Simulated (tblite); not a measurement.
System: Y₂H₂C, space group P-3m1 (No. 164).

The given structure:
```cif
data_structure
_symmetry_space_group_name_H-M 'P 1'
_symmetry_Int_Tables_number 1
_cell_length_a 3.6556
_cell_length_b 3.6556
_cell_length_c 5.9973
_cell_angle_alpha 90.000
_cell_angle_beta 90.000
_cell_angle_gamma 120.000
_cell_volume 69.41
loop_
_atom_site_label
_atom_site_type_symbol
_atom_site_fract_x
_atom_site_fract_y
_atom_site_fract_z
_atom_site_occupancy
Y1 Y 0.66667 0.33333 0.77350 1
Y2 Y 0.33333 0.66667 0.22650 1
C1 C 0.00000 0.00000 0.00000 1
H1 H 0.66667 0.33333 0.39300 1
H2 H 0.33333 0.66667 0.60700 1
```

How it was computed, with tblite 0.8.0: tight-binding or semiempirical theory, no spin polarisation; energies at scaled volumes of the given cell, shape and fractions fixed, counted from the fit's minimum, third-order Birch-Murnaghan fit. Level: GFN1-xTB.

```tsv
setting	value
k mesh	1×1×1
occupations	Fermi–Dirac
smearing width	0.05 eV
potentials	the method's own minimal valence basis
program settings	supercell 3,3,2
```

Predict the energy against volume. The volume takes the values 13.05, 13.33, 13.60, 13.88, 14.16, 14.44, 14.71 Å³/atom.

A third-order Birch–Murnaghan fit gives V0 = 14.19 Å³/atom, B0 = 43.6 GPa and B′ = 5.2. The energy is 14.91 meV/atom at volume 13.05 Å³/atom and 2.43 meV/atom at 14.71 Å³/atom; the lowest computed point is at volume 14.16 Å³/atom (0.01 meV/atom).

| volume (Å³/atom) | energy (meV/atom) |
| --- | --- |
| 13.05 | 14.91 |
| 13.33 | 8.18 |
| 13.60 | 3.61 |
| 13.88 | 0.96 |
| 14.16 | 0.01 |
| 14.44 | 0.55 |
| 14.71 | 2.43 |

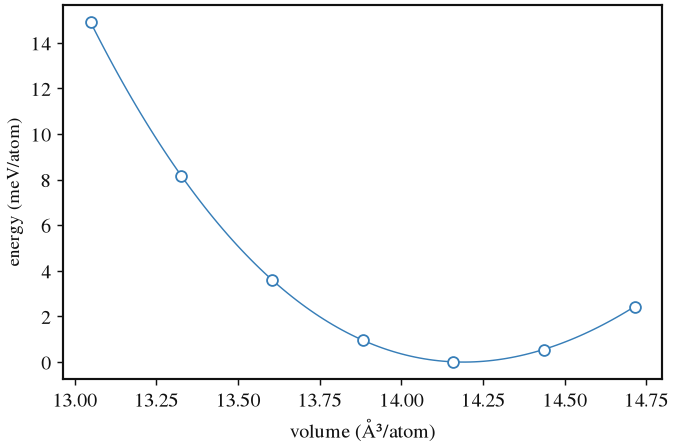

Caveats: gamma point supercell; shape and atomic fractions are frozen while scaling, which makes layered, chain and framework solids too stiff.

Timing: 8 timed runs behind this took 3.9 to 28 s of wall time each (median 4 s), on one thread of Arm Neoverse V2. The hosts were shared with other jobs.
